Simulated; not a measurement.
**V_N (site 1) in Si3N4 (P6_3/m), charge +3**

Wanted: the geometry of V_N (site 1) at charge +3 in Si3N4 (P6_3/m), and the states that it brings. We take a cell of 126 host atoms with 1 N taken out.

Program: an electronic-structure code. Level of theory: plane-wave PAW DFT, PBEsol; relaxation and single points of a defect supercell at fixed charge in a uniform background. Results are calculated unless marked as measured.

### 1. Starting point

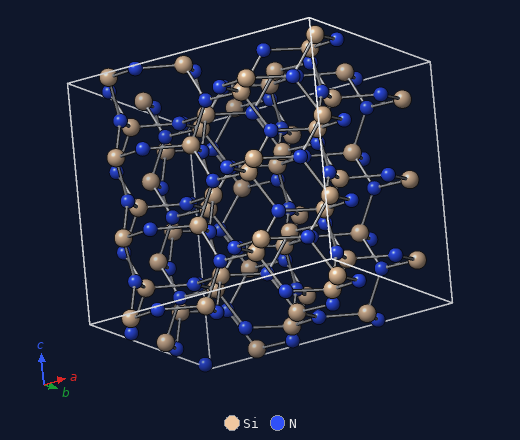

The cell as given, from a free direction (silicon light orange, nitrogen blue). Bonds to atoms that aren't drawn are left out. Some periodic images of atoms are drawn too.

The cell holds 125 atoms: 54 Si and 71 N. Cell: a = 13.008 Å, b = 13.008 Å, c = 8.600 Å, α = 90.0°, β = 90.0°, γ = 120.0°. It derives from Si3N4 (space group P6_3/m). Nearest the centre at fractional (0.576, 0.453, 0.583): Si100 at 1.71 Å, Si59 at 1.71 Å, Si56 at 1.71 Å, N62 at 2.74 Å, N122 at 2.77 Å, N81 at 2.77 Å, N74 at 2.77 Å, N115 at 2.77 Å. The cell carries charge +3.

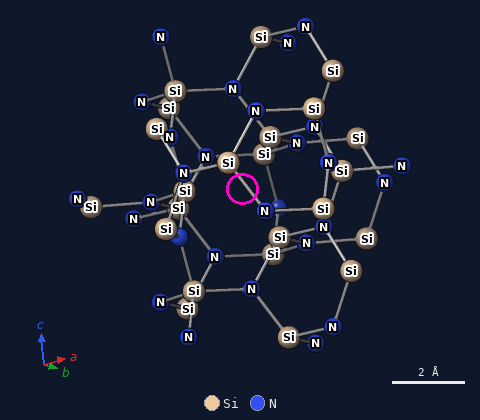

The atoms within 5 Å of the centre. A ring marks the centre wherever it is empty.

The host's dielectric constants go in as inputs: (4.29, 4.29, 4.37) for the electrons alone, (8.29, 8.29, 8.25) with the ions, from a response run on this crystal (DFPT, PBEsol) at that run's own cell.

The relaxed host is scaled by −1.5 % along all axes; the dielectric constants are those of the unstrained host.

The cell's shortest repeat is 8.6 Å.

### 2. Relaxing the atoms, PBEsol

Each atom starts 0.05 Å or so off its site in a random direction: a symmetric start keeps its symmetry, and would miss off-centre moves and Jahn–Teller distortions. Forces are taken at one point at (¼, ¼, ¼). The cell holds 3 electrons fewer than the neutral one, with a uniform background that keeps it neutral on the whole.

A first try with fixed occupations did not converge (60 cycles in all, 75 s). This run has a Fermi–Dirac width of 0.01 eV.

Contents of qp3.relax_smeared/input.yaml:

```yaml
crystal:
  lattice:
    - [11.26513559, 6.50392907, 0.0]
    - [-11.26513559, 6.50392907, 0.0]
    - [0.0, 0.0, 2.86660194]
  atoms:
    - { symbol: Si, position: [0.01950046, 0.80655545, 0.75] }
    - { symbol: Si, position: [0.3528338, 0.47322211, 0.75] }
    - { symbol: Si, position: [0.68616713, 0.13988878, 0.75] }
    - { symbol: Si, position: [0.21294502, 0.01950046, 0.25] }
    - { symbol: Si, position: [0.54627835, 0.68616713, 0.25] }
    - { symbol: Si, position: [0.87961168, 0.3528338, 0.25] }
    - { symbol: Si, position: [0.13988878, 0.45372165, 0.25] }
    - { symbol: Si, position: [0.47322211, 0.12038832, 0.25] }
    - { symbol: Si, position: [0.80655545, 0.78705498, 0.25] }
    - { symbol: Si, position: [0.19344455, 0.21294502, 0.75] }
    - { symbol: Si, position: [0.52677789, 0.87961168, 0.75] }
    - { symbol: Si, position: [0.86011122, 0.54627835, 0.75] }
    - { symbol: Si, position: [0.12038832, 0.6471662, 0.75] }
    - { symbol: Si, position: [0.45372165, 0.31383287, 0.75] }
    - { symbol: Si, position: [0.78705498, 0.98049954, 0.75] }
    - { symbol: Si, position: [0.31383287, 0.86011122, 0.25] }
    - { symbol: Si, position: [0.6471662, 0.52677789, 0.25] }
    - { symbol: Si, position: [0.98049954, 0.19344455, 0.25] }
    - { symbol: "N", position: [0.0, 0.66666667, 0.75] }
    - { symbol: "N", position: [0.33333333, 0.33333333, 0.75] }
    - { symbol: "N", position: [0.66666667, 0.0, 0.75] }
    - { symbol: "N", position: [0.0, 0.33333333, 0.25] }
    - { symbol: "N", position: [0.33333333, 0.0, 0.25] }
    - { symbol: "N", position: [0.66666667, 0.66666667, 0.25] }
    - { symbol: "N", position: [0.21345843, 0.45653274, 0.75] }
    - { symbol: "N", position: [0.54679176, 0.12319941, 0.75] }
    - { symbol: "N", position: [0.8801251, 0.78986608, 0.75] }
    - { symbol: "N", position: [0.09025902, 0.8801251, 0.25] }
    - { symbol: "N", position: [0.42359235, 0.54679176, 0.25] }
    - { symbol: "N", position: [0.75692569, 0.21345843, 0.25] }
    - { symbol: "N", position: [0.12319941, 0.57640765, 0.25] }
    - { symbol: "N", position: [0.45653274, 0.24307431, 0.25] }
    - { symbol: "N", position: [0.78986608, 0.90974098, 0.25] }
    - { symbol: "N", position: [0.21013392, 0.09025902, 0.75] }
    - { symbol: "N", position: [0.54346726, 0.75692569, 0.75] }
    - { symbol: "N", position: [0.87680059, 0.42359235, 0.75] }
    - { symbol: "N", position: [0.1198749, 0.21013392, 0.25] }
    - { symbol: "N", position: [0.45320824, 0.87680059, 0.25] }
    - { symbol: "N", position: [0.78654157, 0.54346726, 0.25] }
    - { symbol: "N", position: [0.24307431, 0.78654157, 0.75] }
    - { symbol: "N", position: [0.57640765, 0.45320824, 0.75] }
    - { symbol: "N", position: [0.90974098, 0.1198749, 0.75] }
  supercell: [1, 1, 3]
  defects: [{ vacancy: 82 }]
total_charge: 3
basis:
  ecutwfc: 420
  xc_grid: 2
hamiltonian:
  xc: pbesol
  pseudopotentials: { kind: paw, paw: { folder: soft_1 }, xc_functional: pbe }
kpoints:
  mp_grid: { grid: [1, 1, 1], shift: [0.25, 0.25, 0.25] }
scf:
  occupations: { method: fermi_dirac, width: 0.01 }
  max_iter: 60
output:
  forces: true
  charged_corrections: { epsilon: [4.29, 4.29, 4.37], static_epsilon: [8.29, 8.29, 8.25] }
relax:
  f_tol: 0.02
  max_steps: 80
  random_displacement: { amplitude: 0.05, seed: 2990 }
checkpoint:
  write: "../qp3.relax_smeared.run"
  compress: false
  write_wavefunctions: true
  write_every: 100000
```

The run is started by

```sh
$ dft run input.yaml --threads 4 --pin off --max-ram 15073MiB --backend cpu --events-out ev --progress --plain --runs-dir out
```

Numbers of over 12 decimals in the logs are rounded to 6 here.

Output:

```text
[... repeated set-up lines and file paths are left out, and long positions are rounded to six places ...]
Engine: dft, aarch64-unknown-linux-gnu
Pseudopotentials: kind: paw
Pseudopotential: Si, paw, valence charge 4, recommended cutoff 420 eV (normal), soft_1/Si.paw
Pseudopotential: N, paw, valence charge 5, recommended cutoff 420 eV (normal), soft_1/N.paw
Functional definition: PBEsol
  exchange = pbesol_x
  correlation = pbesol_c
Crystal: 125 atoms, lattice volume = 1260.175 Å³
Basis set: ecut = 420 eV, 24581 PW (Γ), exchange–correlation on 180×180×120 points (8 copies of the dense FFT grid, shifted against one another)
Bands: 409, of which v1, the nominal top of the filled ones, is band 284 counted from 1 (283 counted from 0)
Symmetry: 1 space group operations
k-points: 1
Non-local potential: Si, projectors of the file, l = 0: 2, l = 1: 2, l = 2: 1
Non-local potential: N, projectors of the file, l = 0: 2, l = 1: 2, l = 2: 1
PAW form: soft (Blöchl's): semilocal exchange-correlation on the pseudo side does not see the compensation charge
PAW frozen core: Si, regenerated for the run's functional, and the local potential with it (the file was generated under x = pbe(κ = 0.804, μ = 0.219515), c = pbe(β = 0.066725))
PAW frozen core: N, regenerated for the run's functional, and the local potential with it (the file was generated under x = pbe(κ = 0.804, μ = 0.219515), c = pbe(β = 0.066725))
PAW one-centre angular grid: Si, 110 points (default); XC on 64 Gauss nodes
PAW one-centre angular grid: N, 110 points (default); XC on 64 Gauss nodes
Initial density: superposition of atomic densities (chi_scale 0.1, normalization cell, long waves kept (reshape's long-wave potential 0.17 eV rms))
Initial wavefunctions: pseudopotential atomic-orbital guess
Functional: x = pbesol(κ = 0.804, μ = 0.123457), c = pbesol(β = 0.046)
SCF iter   1: F=—  HF=-60710.998416 eV  |F-HF|=—  |Δ(HF+E_count)|=         —  Δρ=1.63e-1  dr2=3.61e2  ethr=3.10e-3  ⟨swp⟩=6.0  Hψ=1857  notcnv=0  defer=69
preconditioner: auto → Resta (q_TF=auto, 2.389 Å⁻¹)  ε∞=3.5  [insulator: Δε(μ)=0.656 eV  Ē_g=15.705 eV  σ=0.010 eV  W_gap=1.00  n_scr=270 (ndim 8)  ℏωp=24.9 eV  f_vac=0.007  D(μ)=0.00/eV (n_scr^D=0)  ε∞_Penn≈3.5]
SCF iter   2: F=—  HF=-60611.691001 eV  |F-HF|=—  |Δ(HF+E_count)|=    9.93e1  Δρ=5.78e-2  dr2=4.05e1  ethr=3.10e-3  ⟨swp⟩=5.0  Hψ=979  notcnv=0  defer=121
SCF iter   3: F=—  HF=-60600.879283 eV  |F-HF|=—  |Δ(HF+E_count)|=    1.08e1  Δρ=2.02e-2  dr2=3.69e0  ethr=3.10e-3  ⟨swp⟩=3.0  Hψ=577  notcnv=0  defer=121
SCF iter   4: F=—  HF=-60600.322926 eV  |F-HF|=—  |Δ(HF+E_count)|=   5.56e-1  Δρ=5.65e-3  dr2=4.82e-1  ethr=6.50e-4  ⟨swp⟩=3.0  Hψ=508  notcnv=0  defer=121
SCF iter   5: F=—  HF=-60600.317498 eV  |F-HF|=—  |Δ(HF+E_count)|=   5.43e-3  Δρ=1.67e-3  dr2=6.15e-2  ethr=8.49e-5  ⟨swp⟩=5.0  Hψ=484  notcnv=0  defer=118
SCF iter   6: F=—  HF=-60600.336863 eV  |F-HF|=—  |Δ(HF+E_count)|=   1.94e-2  Δρ=8.76e-4  dr2=1.56e-2  ethr=1.08e-5  ⟨swp⟩=4.0  Hψ=588  notcnv=0  defer=118
SCF iter   7: F=—  HF=-60600.341108 eV  |F-HF|=—  |Δ(HF+E_count)|=   4.25e-3  Δρ=3.44e-4  dr2=2.67e-3  ethr=2.74e-6  ⟨swp⟩=2.0  Hψ=415  notcnv=0  defer=118
SCF iter   8: F=—  HF=-60600.341358 eV  |F-HF|=—  |Δ(HF+E_count)|=   2.50e-4  Δρ=1.66e-4  dr2=6.33e-4  ethr=4.70e-7  ⟨swp⟩=2.0  Hψ=499  notcnv=0  defer=118
SCF iter   9: F=—  HF=-60600.341609 eV  |F-HF|=—  |Δ(HF+E_count)|=   2.51e-4  Δρ=5.52e-5  dr2=5.91e-5  ethr=1.12e-7  ⟨swp⟩=2.0  Hψ=420  notcnv=0  defer=118
SCF iter  10: F=-60600.341647 eV  HF=-60600.341646 eV  |F-HF|=9.97e-7  |Δ(HF+E_count)|=   3.66e-5  Δρ=1.05e-5  dr2=1.98e-6  ethr=1.76e-9  ⟨swp⟩=4.0  Hψ=1240  notcnv=0
SCF 1 converged in 10 iterations: F = -60600.341647 eV  dr2 = 1.98e-6
  greatest PAW one-centre occupation: 0.802 electrons in one spin orbital (limit 2), on the N atom at site 63 (counted from 0), in its partial waves of l = 0
relax step   1: F+E_penalty+E_count = -60600.34164692 eV  Δ(F+E_penalty+E_count) = +0.000e0 eV  max|allowed force component| = 3.706e0 eV/Å  Δτ_max = 0.0000 Å  (10 SCF iters, dr2 threshold 1.00e-5 eV, accepted)
[... the SCF cycles and remarks between the steps are left out from here to the last step ...]
relax step   2: F+E_penalty+E_count = -60603.67310588 eV  Δ(F+E_penalty+E_count) = -3.331e0 eV  max|allowed force component| = 2.175e0 eV/Å  Δτ_max = 0.0601 Å  (8 SCF iters, dr2 threshold 1.00e-4 eV, accepted)
relax step   3: F+E_penalty+E_count = -60605.69158151 eV  Δ(F+E_penalty+E_count) = -2.018e0 eV  max|allowed force component| = 3.438e-1 eV/Å  Δτ_max = 0.0810 Å  (7 SCF iters, dr2 threshold 1.00e-4 eV, accepted)
relax step   4: F+E_penalty+E_count = -60605.67502588 eV  Δ(F+E_penalty+E_count) = +1.656e-2 eV  max|allowed force component| = 6.112e-1 eV/Å  Δτ_max = 0.0541 Å  (6 SCF iters, dr2 threshold 7.39e-6 eV, rejected (line search))
relax step   5: F+E_penalty+E_count = -60605.70503118 eV  Δ(F+E_penalty+E_count) = -1.345e-2 eV  max|allowed force component| = 1.068e-1 eV/Å  Δτ_max = 0.0228 Å  (8 SCF iters, accepted)
relax step   6: F+E_penalty+E_count = -60605.70718998 eV  Δ(F+E_penalty+E_count) = -2.159e-3 eV  max|allowed force component| = 6.038e-2 eV/Å  Δτ_max = 0.0161 Å  (6 SCF iters, dr2 threshold 7.13e-7 eV, accepted)
SCF iter   1: F=—  HF=-60605.709117 eV  |F-HF|=—  |Δ(HF+E_count)|=         —  Δρ=3.49e-4  dr2=1.67e-3  ethr=1.90e-6  ⟨swp⟩=6.0  Hψ=1143  notcnv=0  defer=118
SCF iter   2: F=—  HF=-60605.708776 eV  |F-HF|=—  |Δ(HF+E_count)|=   3.40e-4  Δρ=1.78e-4  dr2=5.10e-4  ethr=2.94e-7  ⟨swp⟩=2.0  Hψ=684  notcnv=0  defer=118
SCF iter   3: F=—  HF=-60605.708643 eV  |F-HF|=—  |Δ(HF+E_count)|=   1.34e-4  Δρ=3.03e-5  dr2=2.02e-5  ethr=8.98e-8  ⟨swp⟩=2.0  Hψ=550  notcnv=0  defer=118
SCF iter   4: F=—  HF=-60605.707961 eV  |F-HF|=—  |Δ(HF+E_count)|=   6.82e-4  Δρ=1.21e-5  dr2=2.69e-6  ethr=3.55e-9  ⟨swp⟩=2.0  Hψ=575  notcnv=0  defer=118
SCF iter   5: F=—  HF=-60605.707961 eV  |F-HF|=—  |Δ(HF+E_count)|=   4.42e-7  Δρ=5.99e-6  dr2=6.68e-7  ethr=4.74e-10  ⟨swp⟩=2.0  Hψ=500  notcnv=0  defer=118
SCF iter   6: F=—  HF=-60605.707960 eV  |F-HF|=—  |Δ(HF+E_count)|=   1.05e-7  Δρ=2.64e-6  dr2=1.53e-7  ethr=1.18e-10  ⟨swp⟩=3.0  Hψ=551  notcnv=0  defer=118
SCF iter   7: F=-60605.707960 eV  HF=-60605.707960 eV  |F-HF|=1.65e-8  |Δ(HF+E_count)|=   3.26e-8  Δρ=1.05e-6  dr2=2.03e-8  ethr=1.76e-11  ⟨swp⟩=4.0  Hψ=1163  notcnv=0
SCF 7 converged in 7 iterations: F = -60605.707960 eV  dr2 = 2.03e-8
relax step   7: F+E_penalty+E_count = -60605.70796037 eV  Δ(F+E_penalty+E_count) = -7.704e-4 eV  max|allowed force component| = 1.792e-2 eV/Å  Δτ_max = 0.0060 Å  (7 SCF iters, accepted)
NSCF: frozen V_eff on 1 k-points
the band table was solved once a step of the walk had ended and its energy, with any forces and stress, was formed, with the checks that follow a solve (1831 applications of the Hamiltonian). They found nothing against the state; [...]
SCF converged after 7 iterations
Free energy (F): -60605.707960 eV
Harris-Foulkes:  -60605.707960 eV  (|F-HF|=1.65e-8)
Internal energy: -60605.700399 eV  (E = F + TS)
E sigma→0 (E₀):  -60605.704180 eV
Entropy (-TS):   -0.007562 eV (-0.060 meV/atom)
Fermi energy:    8.288950 eV
--- Per-component energies (eV) ---
  E_band       = 666.791802
  E_kinetic    = 11895.177616
  E_local      = -17932.811174  (includes V_loc(G=0)·N_el)
  E_nonlocal   = 3664.025067
  E_hartree    = 6347.883052
  E_xc         = -7322.056566
  E_vxc        = -8064.431914  (∫ρ·V_xc dr)
  E_paw        = -35684.248939  (= ΣΔE_a)
  E_vpaw       = -1590.998124  (= ΣTr[D̂ρ^β])
  E_aug_tail   = 0.065746  (compensation charges beyond the density's cutoff)
  E_ewald      = -21577.434494
  E_core_change = 3.699294  (= ΣΔE_core)
  E_smearing   = -0.007562  (= −TS)
  E_closure    = -0.000000  (closes the sum)
  E_deformation_potential = 50.838413  (in the stress; not in F)
  Σ components = -60605.707960   (vs F -60605.707960, Δ=0.00e0)
--- Forces (eV/Å), atoms counted from 1 ---
  atom   1  Si    -0.00432527     0.00775274     0.00153800
  atom   2  Si     0.00713738     0.00434424    -0.00275725
  [... 53 atoms left out ...]
  atom  56  Si     0.00678570    -0.01764775    -0.00008202
  [... 2 atoms left out ...]
  atom  59  Si    -0.00082078    -0.00198543     0.00445023
  [... 2 atoms left out ...]
  atom  62  N      0.00031217     0.00488886    -0.00043936
  [... 3 atoms left out ...]
  atom  66  N     -0.00598858     0.00045801    -0.00539948
  [... 7 atoms left out ...]
  atom  74  N     -0.00330969     0.00285058     0.00427555
  [... 6 atoms left out ...]
  atom  81  N      0.00834492     0.00202263     0.00002814
  [... 18 atoms left out ...]
  atom 100  Si    -0.00009243    -0.00840327    -0.01521411
  [... 6 atoms left out ...]
  atom 107  N     -0.00321911     0.00851507     0.00582245
  [... 7 atoms left out ...]
  atom 115  N     -0.00036469     0.00313348    -0.00317929
  [... 6 atoms left out ...]
  atom 122  N      0.00732623     0.00240132     0.00136444
  [... 3 atoms left out ...]
  max |Σ_I F_I| component: 1.72e-5 eV/Å
--- Charged-cell corrections in eV (Makov–Payne, q = +3.000 e, ε = [8.290, 8.290, 8.250]) ---
  F (periodic)     = -60605.707960  (uncorrected; the corrections below are reported, never added to it)
  E_corr1          = +1.994523  (monopole, q²α_M/2ε̄L, of the cell on which ε is isotropic)
  F Makov-Payne    = -60603.713437  (F + E_corr1; no measured alignment; for a localised charge, not one spread in a band: unchecked)
  no potential alignment in this run, which stands beside a crystal: run the host's input off dft write-host-input, and read the two finished runs by dft place-levels (neither reads a slab, a wire or a sheet, whose cell leaves a vacuum)
--- Band table (eV) ---
  k-point 0: bands = ["-9.6417", "-9.4656", "-9.4559", "-8.9867", [... 401 left out ...] "17.8834", "17.9291", "17.9494", "17.9819"]
--- Relaxed structure (7 steps of the walk, 6 accepted, 0 SCFs on fresh bases) ---
  F+E_penalty+E_count = -60605.70796037 eV   max|allowed force component| = 1.792e-2 eV/Å
  atoms:
    - { symbol: Si, position: [0.020512, 0.807830, 0.250573] }
    - { symbol: Si, position: [0.355336, 0.474694, 0.250060] }
    [... 53 atoms left out ...]
    - { symbol: Si, position: [0.456995, 0.315935, 0.583254] }
    [... 2 atoms left out ...]
    - { symbol: Si, position: [0.642341, 0.524568, 0.419683] }
    [... 2 atoms left out ...]
    - { symbol: N, position: [0.339523, 0.338642, 0.583382] }
    [... 3 atoms left out ...]
    - { symbol: N, position: [0.664840, 0.665130, 0.420656] }
    [... 7 atoms left out ...]
    - { symbol: N, position: [0.464837, 0.248209, 0.418489] }
    [... 6 atoms left out ...]
    - { symbol: N, position: [0.780350, 0.538551, 0.419521] }
    [... 18 atoms left out ...]
    - { symbol: Si, position: [0.642509, 0.524835, 0.746891] }
    [... 6 atoms left out ...]
    - { symbol: N, position: [0.664918, 0.665281, 0.745853] }
    [... 7 atoms left out ...]
    - { symbol: N, position: [0.464763, 0.248217, 0.748143] }
    [... 6 atoms left out ...]
    - { symbol: N, position: [0.780444, 0.538630, 0.746725] }
    [... 3 atoms left out ...]
```

It took 2.8 min on 4 threads of Arm Neoverse V2, shared host; peak memory 2.9 GiB; 11 min of CPU time.

The steps of the relaxation:

```tsv
step	energy less that of the first step (eV)	largest force component (eV/Å)
1	0.0000	3.7055
2	-3.3315	2.1750
3	-5.3499	0.3438
4	-5.3334	0.6112
5	-5.3634	0.1068
6	-5.3655	0.0604
7	-5.3663	0.0179
```

Relaxation step 4 was tried and not accepted.

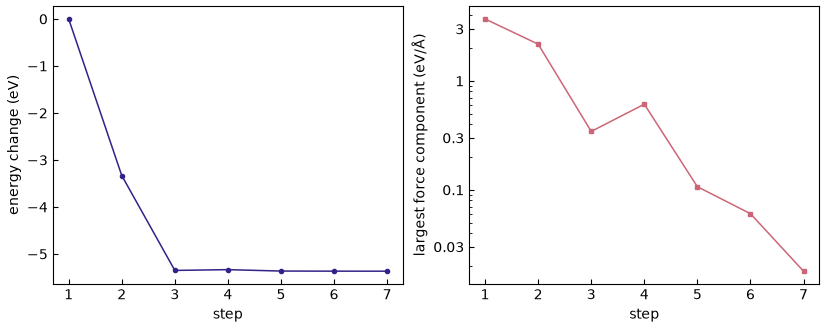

Energy and largest force along the relaxation.

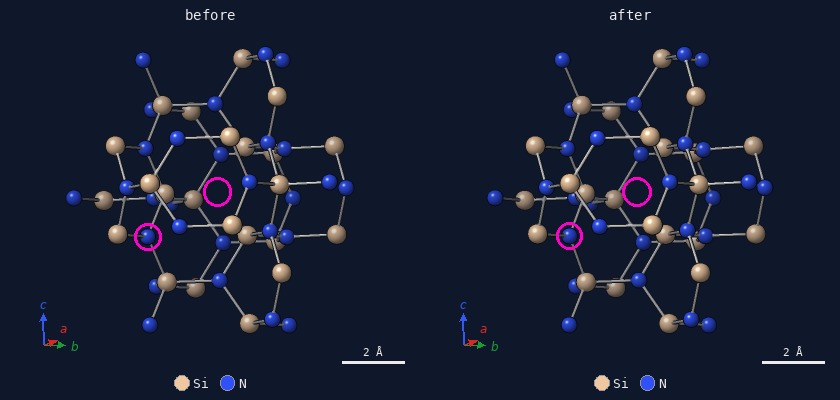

Before and after: the atoms that start within 5 Å of the centre. N74, which moves most, is ringed if it is among them. A ring with no atom in it marks the empty centre.

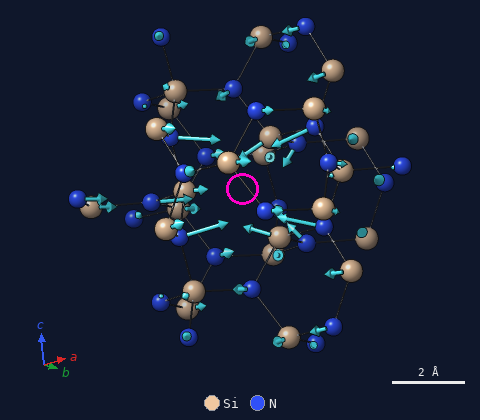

Displacements in the relaxation from the typed sites near the centre, exaggerated, the mean shift taken out; the longest in the cell stands for 0.09 Å. A ring marks the centre wherever it is empty.

The atoms that moved most (Å, from the sites as typed, ahead of the random displacement, the mean shift of all atoms taken out):

```tsv
atom	dx	dy	dz	length
N74	0.040	0.081	0.015	0.092
N115	0.039	0.081	-0.017	0.091
N122	-0.010	-0.077	-0.029	0.083
N81	-0.010	-0.079	0.023	0.083
N62	0.014	0.068	-0.001	0.070
Si59	-0.025	-0.052	0.025	0.063
Si100	-0.026	-0.049	-0.028	0.062
N76	-0.007	0.050	-0.001	0.050
```

The largest force component ends at 0.0179 eV/Å, within the tolerance of 0.02 eV/Å. The energy fell by 5.37 eV, counted from the randomly displaced start.

Neighbours of the ideal centre at the end:

```tsv
atom	distance (Å)
Si59	1.668
Si100	1.669
Si56	1.682
N62	2.669
N122	2.703
N81	2.704
N115	2.712
N74	2.712
```

[end of part 1 of 2]

[Logs are printed without paths, hosts, clocks, repeated set-up lines and the standing remarks that a program may print on its own settings, such as how far it seeks lower states.]

[Hosts, paths, dates, database ids (printed as entryN), source tags and the programs' standing remarks are cut or masked in the printed files.]

[A defect's name tells the site on which it was built; relaxed atoms can leave that site.]

[For some hosts the program warned that the k-mesh of the response run may be too coarse for force constants and the static dielectric constant; such warnings are not shown here.]
